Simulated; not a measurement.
# Charge state +1 of V_O (site 1) in K2MoO4 (C2/m), part 2 of 2

Aim: the structure, spin and electronic states of V_O (site 1) in K2MoO4 (C2/m) with charge +1. The model is a cell of 56 host atoms with 1 O taken out.

Plane-wave PAW DFT, LDA; relaxation and single points of a defect supercell at fixed charge in a uniform background.

So far: Set-up; Relaxing the atoms, LDA.

## (2) Relaxing the atoms, LDA (continued)

Level of this step: plane-wave PAW DFT, LDA; relaxation of all atoms of a defect supercell at fixed charge in a uniform background.

Step by step:

```tsv
step	energy less that of the first step (eV)	largest force component (eV/Å)
1	0.0000	5.3546
2	-1.8567	1.2050
3	-2.0910	0.1610
4	-2.0758	0.1937
5	-2.1223	0.0601
6	-2.1323	0.0342
7	-2.1426	0.1809
8	-2.1747	0.4182
9	-2.2649	0.4525
10	-2.4139	0.5243
11	-2.5366	0.4837
12	-2.5275	1.0083
13	-2.5849	0.2148
14	-2.6004	0.0766
15	-2.6029	0.1655
16	-2.5901	0.1499
17	-2.6081	0.0747
18	-2.6082	0.0406
19	-2.6049	0.1340
20	-2.6090	0.0158
21	-2.6090	0.0072
```

Relaxation steps 4, 12, 16, 19 were tried and not accepted.

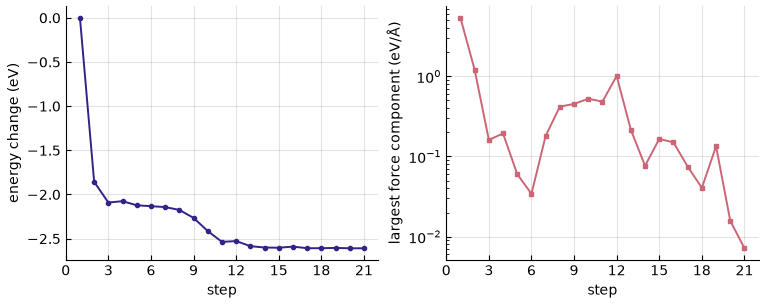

Energy and largest force along the relaxation.

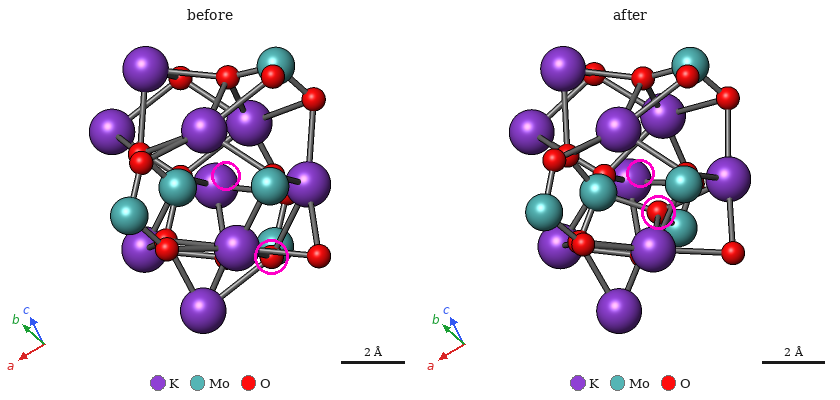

Before and after: the atoms that start within 5 Å of the centre. O25, which moves most, is ringed if it is among them. A ring with no atom in it marks the empty centre.

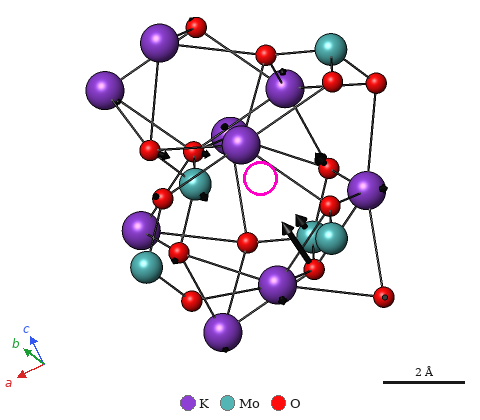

Displacements in the relaxation from the typed sites near the centre, scaled, the mean shift taken out; the longest in the cell stands for 1.59 Å. A ring marks the centre wherever it is empty.

The atoms that moved most (Å, from the sites as typed, ahead of the random displacement, the mean shift of all atoms taken out):

```tsv
atom	dx	dy	dz	length
O25	1.494	0.381	0.408	1.595
O49	0.678	-0.799	0.471	1.149
O45	0.187	0.566	-0.091	0.603
Mo18	0.547	0.059	0.210	0.589
O54	-0.207	-0.244	-0.251	0.406
Mo23	-0.294	-0.039	-0.098	0.312
K5	-0.155	-0.212	0.101	0.281
O35	-0.119	-0.131	-0.209	0.274
```

The largest force component ends at 0.0072 eV/Å, within the tolerance of 0.01 eV/Å. The energy fell by 2.61 eV, counted from the randomly displaced start.

Neighbours of the ideal centre at the end:

```tsv
atom	distance (Å)
O25	1.597
Mo23	1.704
O54	2.450
K9	2.677
O35	2.742
K1	2.893
O32	2.948
K14	3.036
O42	3.048
K5	3.076
```

## (3) Single point on the relaxed structure

This run also reports how far each state near the gap is spread, and the spin density at the nuclei.

qp1_M1.point/input.yaml

```yaml
crystal:
  checkpoint: "../qp1_M1.relax_smeared.run"
  host: checkpoint
total_charge: 1
basis:
  ecutwfc: 420
  xc_grid: 2
hamiltonian:
  xc: lda
kpoints:
  mp_grid: { grid: [1, 1, 1] }
magnetization:
  spin_polarized: true
  initial_magnetization: 1
  spin_locking: { lock_magnetization: hard }
scf:
  occupations: { method: fermi_dirac, width: 0.01 }
  max_iter: 60
output:
  forces: true
  eigenvalues: true
  charged_corrections:
    epsilon: [2.71, 2.75, 2.72]
    static_epsilon: [[6.43, 0.0, -0.24], [0.0, 13.84, 0.0], [-0.24, 0.0, 5.46]]
    defect_position: [0.342092, 0.727692, 0.413678]
  eigenstates: { localisation: true }
  populations: true
  efg: {}
  band_densities: [{ bands: [v1, v1] }, { bands: [c1, c1] }]
  write_density: true
  write_potential: true
  volumetric_format: npy
checkpoint:
  write: "../qp1_M1.point.run"
  compress: false
  write_wavefunctions: false
  write_every: 100000
```

The run is started by

```sh
> dft run input.yaml --threads 4 --pin off --max-ram 7536MiB --backend cpu --events-out ev --progress --plain --runs-dir out
```

Numbers of over 12 decimals in the logs are rounded to 6 here.

Log:

```text
[...]
crystal.checkpoint: the structure is that of <dir>, a `relax` run, at its step 21: its result, under lda at a charge of 1 e; 55 atoms read, 1 with a starting moment; this run starts in the magnetic order that was found there; [...]
Mo: output.efg is read without spin–orbit coupling, which moves field gradients at and beside such atoms by some per cent and up to a factor of two; PAW files take it under magnetization.noncollinear and magnetization.spin_orbit
[...]
Crystal: 55 atoms, lattice volume = 932.869 Å³
Basis set: ecut = 420 eV, 18213 PW (Γ), exchange–correlation on 128×150×180 points (8 copies of the dense FFT grid, shifted against one another)
Bands: 276, of which v1, the nominal top of the filled ones, is band 221 counted from 1 (220 counted from 0)
Symmetry: 1 space group operations
[...]
k-points: 1
[...]
Starting moments: Σ|m| = 1 μB on 1 of 55 sites
[...]
SCF iter   1: F=—  HF=-79997.557388 eV  |F-HF|=—  |Δ(HF+E_count)|=         —  Δρ=5.23e-2 (↑5.23e-2 ↓5.06e-2)  dr2=2.15e2  dr2_m=1.30e-1  M=1.000 μB ∫|m|=1.079 μB  β_m=0.30  ethr=3.10e-3  ⟨swp⟩=6.0  Hψ=2162  notcnv=0  defer=72
[...]
SCF iter  16: F=-79938.226911 eV  HF=-79938.226911 eV  |F-HF|=7.01e-9  |Δ(HF+E_count)|=   2.13e-8  Δρ=4.53e-7 (↑4.53e-7 ↓4.42e-7)  dr2=1.12e-8  dr2_m=3.49e-11  M=1.000 μB ∫|m|=1.055 μB  ethr=2.27e-11  ⟨swp⟩=16.5  Hψ=4408  notcnv=0
SCF 1 converged in 16 iterations: F = -79938.226911 eV  dr2 = 1.12e-8
[...]
SCF converged after 16 iterations
[...]
Magnetization: 1.0000 μB (221.0000 up, 220.0000 down)
Absolute magnetization: 1.0593 μB (∫|ρ↑−ρ↓|, with the PAW one-centre terms)
[...]
Per-site moments (μB) at R_I (Å): [(0.00018228, 1.056844), (3.202339281858554e-5, 1.064666), (0.000136149, 1.093852), [... 52 left out ...]
Free energy (F): -79938.226911 eV
[...]
Internal energy: -79938.226911 eV  (E = F + TS)
E sigma→0 (E₀):  -79938.226911 eV
Fermi energy:    7.059616 (↑ 7.195501, ↓ 5.582259) eV
[...]
--- Forces (eV/Å), atoms counted from 1 ---
  atom   1  K      0.00004426    -0.00044416    -0.00017532
  atom   2  K      0.00178121    -0.00048201    -0.00012734
  [... 2 atoms left out ...]
  atom   5  K     -0.00166294     0.00016934    -0.00013276
  [... 3 atoms left out ...]
  atom   9  K      0.00083599    -0.00079746     0.00050620
  [... 4 atoms left out ...]
  atom  14  K     -0.00350045     0.00039076     0.00039846
  [... 8 atoms left out ...]
  atom  23  Mo     0.00439975     0.00097840    -0.00158381
  [... 1 atom left out ...]
  atom  25  O     -0.00143320     0.00247830    -0.00097792
  [... 6 atoms left out ...]
  atom  32  O      0.00133406     0.00174565    -0.00091805
  [... 2 atoms left out ...]
  atom  35  O     -0.00104562     0.00114046     0.00083255
  [... 6 atoms left out ...]
  atom  42  O     -0.00305407     0.00271975    -0.00102917
  [... 11 atoms left out ...]
  atom  54  O      0.00087776    -0.00021334    -0.00022624
  [... 1 atom left out ...]
  max |Σ_I F_I| component: 1.82e-5 eV/Å
--- PAW observables at the nuclei: V_zz in 10²¹ V/m², potentials from the cell's mean, atoms counted from 1 ---
  atom   1  K  V_zz =    -2.536579   η = 0.7456   by run symmetry: allowed
            electrostatic potential = -2066.227580 V   contact ρ = 34516.602724 e/Å³   contact ρ_s (e/Å³): all electrons +0.012063, valence +0.011883
  [... 6 lines on atoms farther from the defect left out ...]
  atom   5  K  V_zz =    -2.473757   η = 0.6421   by run symmetry: allowed
[...]
atom   9  K  V_zz =    -1.803118   η = 0.8349   by run symmetry: allowed
[...]
atom  14  K  V_zz =    -3.070256   η = 0.8642   by run symmetry: allowed
[...]
atom  23  Mo V_zz =   +12.950856   η = 0.7143   by run symmetry: allowed
[...]
atom  25  O  V_zz =    +4.125994   η = 0.2119   by run symmetry: allowed
[...]
atom  32  O  V_zz =    -1.199513   η = 0.6516   by run symmetry: allowed
[...]
atom  35  O  V_zz =    -2.237923   η = 0.8473   by run symmetry: allowed
[...]
atom  42  O  V_zz =    +3.220720   η = 0.2211   by run symmetry: allowed
[...]
atom  54  O  V_zz =    +3.184903   η = 0.1354   by run symmetry: allowed
[...]
--- Charged-cell corrections in eV (Makov–Payne, q = +1.000 e, ε = [2.710, 2.750, 2.720] of the electrons, [[6.430, 0.000, -0.240], [0.000, 13.840, 0.000], [-0.240, 0.000, 5.460]] with the ions) ---
[...]
F Makov-Payne    = n/a  (the rows are of the electrons' constant alone; dft place-levels tells what screens the charge)
[...]
--- Band table (eV) ---
[...]
--- Löwdin populations: 55 sites ---
  site symbol       q [e]    m [muB]
     0      K      8.1904     0.0025
     1      K      8.1917     0.0001
  [... 2 atoms left out ...]
     4      K      8.1978     0.0138
  [... 3 atoms left out ...]
     8      K      8.1985     0.0133
  [... 4 atoms left out ...]
    13      K      8.1948     0.0128
  [... 8 atoms left out ...]
    22     Mo     12.6958     0.6752
  [... 1 atom left out ...]
    24      O      6.7169     0.0227
  [... 6 atoms left out ...]
    31      O      6.7067     0.0014
  [... 2 atoms left out ...]
    34      O      6.6653     0.0855
  [... 6 atoms left out ...]
    41      O      6.6447     0.0417
  [... 11 atoms left out ...]
    53      O      6.6692     0.0228
  [... 1 atom left out ...]
  spilling = 0.006110 (of n_electrons = 441.000000)
--- Band densities, each state counted as filled ---
  window                                       electrons  max residual (eV)  cut levels
  bands: [v1, v1]                    1.000000 + 1.000000             3.1e-5           0
  bands: [c1, c1]                    1.000000 + 1.000000             4.6e-5           0
```

It took 53 s on 4 threads of AMD EPYC 7R43, shared host; peak memory 1.8 GiB.

The column dr2 measures how far the density is from self-consistency, as an energy; F and HF (Harris–Foulkes) agree once it is small.

States next to the filling edge at the first k-point, on the run's own zero (eigenstates.tsv). The participation number counts the atoms that a state is spread over, of 55; bands count from 0.

```tsv
spin	band	energy (eV)	occupation	participation	largest share on	share
down	214	3.642	1.00	17.9	O27	0.10
down	215	3.669	1.00	13.1	O53	0.17
down	216	3.687	1.00	10.4	O29	0.19
down	217	3.704	1.00	15.4	O30	0.12
down	218	3.728	1.00	11.4	O51	0.19
down	219	3.789	1.00	7.2	O34	0.24
down	220	7.376	0.00	3.9	Mo23	0.48
down	221	7.812	0.00	5.6	Mo18	0.28
down	222	7.853	0.00	5.4	Mo18	0.35
down	223	8.349	0.00	14.8	Mo18	0.18
down	224	8.416	0.00	15.8	Mo19	0.17
up	215	3.667	1.00	12.5	O53	0.17
up	216	3.686	1.00	10.2	O29	0.20
up	217	3.702	1.00	15.0	O30	0.12
up	218	3.723	1.00	10.9	O51	0.19
up	219	3.787	1.00	7.1	O34	0.24
up	220	6.743	1.00	3.5	Mo23	0.51
up	221	7.648	0.00	4.8	Mo23	0.39
up	222	7.771	0.00	5.1	Mo18	0.37
up	223	8.287	0.00	6.4	Mo18	0.34
up	224	8.397	0.00	16.4	Mo19	0.17
up	225	8.498	0.00	16.6	Mo19	0.16
```

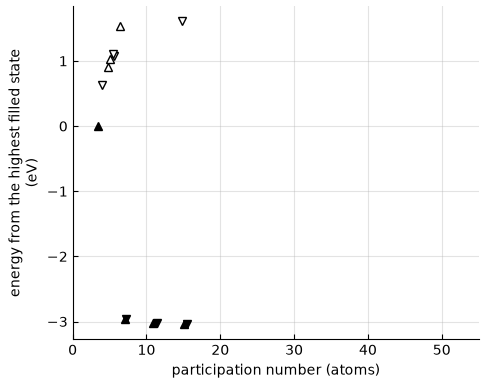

States next to the filling edge at the first k-point: energy against spread. Filled marks are occupied, open marks empty; triangles up and down are the spins.

Under LDA at the zone centre alone, the highest filled state is spin up, spread over 3 of 55 atoms, and the lowest empty one, 0.63 eV above it, is spin down, spread over 4 of 55 atoms.

Löwdin populations of the atoms near the centre, and their excess over far atoms of the same element, which can also hold differences between inequivalent host sites (the log counts sites from 0):

```tsv
atom	distance from the centre (Å)	electrons	excess
O25	1.60	6.717	0.022
Mo23	1.70	12.696	0.222
O54	2.45	6.669	-0.026
K9	2.68	8.198	0.010
O35	2.74	6.665	-0.030
K1	2.89	8.190	0.002
O32	2.95	6.707	0.011
K14	3.04	8.195	0.007
```

The largest moments in the atoms' spheres: Mo23 0.24, O35 0.06, O42 0.02, Mo18 0.02, O25 0.02, O54 0.01 μB.

Isotropic hyperfine couplings from the contact spin densities (Fermi contact term with core polarisation, no dipolar part), the largest:

```tsv
atom	isotope	distance from the centre (Å)	contact spin density (e/Å³)	A (MHz)
Mo23	95Mo	1.70	8.21	-356.0
O25	17O	1.60	0.896	-80.5
Mo18	95Mo	3.26	0.762	-33.1
K14	39K	3.04	0.234	7.2
O35	17O	2.74	0.0787	-7.1
O42	17O	3.05	0.0709	-6.4
K5	39K	3.08	0.161	5.0
K9	39K	2.68	0.140	4.3
O48	17O	4.17	0.0345	-3.1
O32	17O	2.95	0.0291	-2.6
```

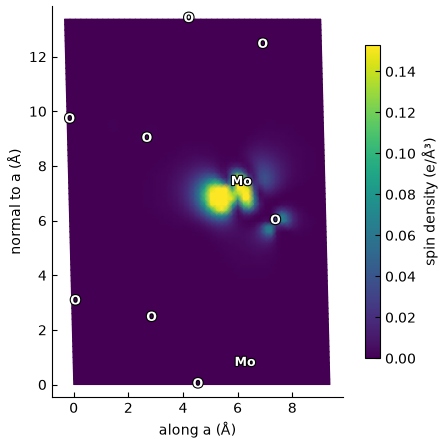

Spin density in the ac plane at fractional y = 0.728, through the centre, with atoms of Mo and O within 0.45 Å of it.

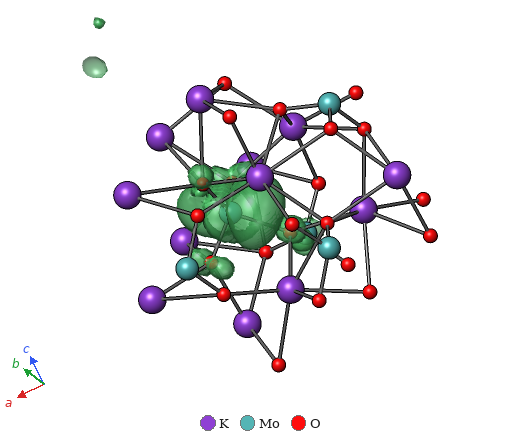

Surface of spin density = 0.015 e/Å³, which holds about 70 % of the integral of its size. Atoms within 5.5 Å of the centre are drawn.

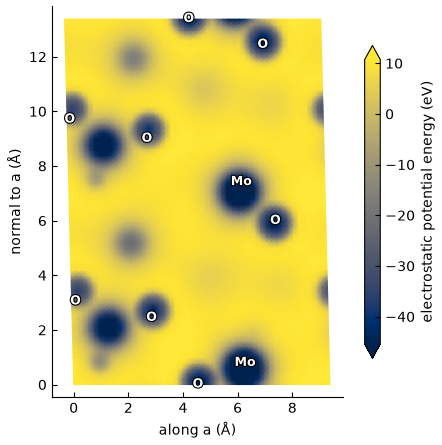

Electrostatic potential energy in the ac plane at fractional y = 0.728, through the centre, with atoms of Mo and O within 0.45 Å of it. With pseudopotentials it is smooth inside the atoms' cores, unlike the true potential.

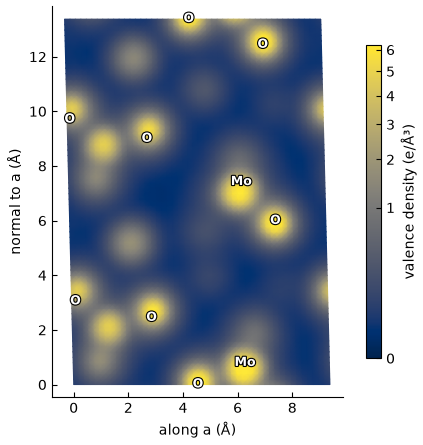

Valence density in the ac plane at fractional y = 0.728, through the centre, with atoms of Mo and O within 0.45 Å of it. It is the smooth field of the valence electrons, not physical close to the nuclei. The colour scale is stretched toward low values.

## (4) What came out

```json
{
 "charge": "+1",
 "total moment": "1.00 μB, locked in the input",
 "energy gained in the first finished relaxation of this state as set up": "2.61 eV, from the randomly displaced start",
 "largest displacement from the ideal sites": "1.59 Å",
 "atoms nearest to the centre": "O 1.60, Mo 1.70, O 2.45, K 2.68, O 2.74, K 2.89, O 2.95 Å",
 "highest filled state at the first k-point": "spin up, spread over 3 of 55 atoms",
 "lowest empty state at the first k-point": "0.63 eV above it, spin down, spread over 4 of 55 atoms",
 "largest contact hyperfine coupling": "-356 MHz (95Mo, Mo23)"
}
```

In words: At charge +1 the cell relaxes by 2.61 eV from its start (a figure that depends in part on that start) in its first finished relaxation; after the last one (LDA) atoms stand up to 1.59 Å from the ideal sites; at the first k-point the highest filled state is spread over 3 of 55 atoms and the lowest empty one lies 0.63 eV above it. The energy fell by 2.609 eV from the randomly displaced start; against the sites as typed, O25 ends farthest off, by 1.59 Å, once the mean shift is taken out. What this leaves open: sampling at the zone centre alone can move energies of charged and open-shell states by tenths of an eV or more in cells of this size; LDA makes the gap too small and tends to spread out bound carriers.

[Logs are printed without paths, hosts, clocks, repeated set-up lines and the standing remarks that a program may print on its own settings, such as how far it seeks lower states.]

[Hosts, paths, dates, database ids (printed as entryN), source tags and the programs' standing remarks are cut or masked in the printed files.]

[A defect's name tells the site on which it was built; relaxed atoms can leave that site.]

[For some hosts the program warned that the k-mesh of the response run may be too coarse for force constants and the static dielectric constant; such warnings are not shown here.]
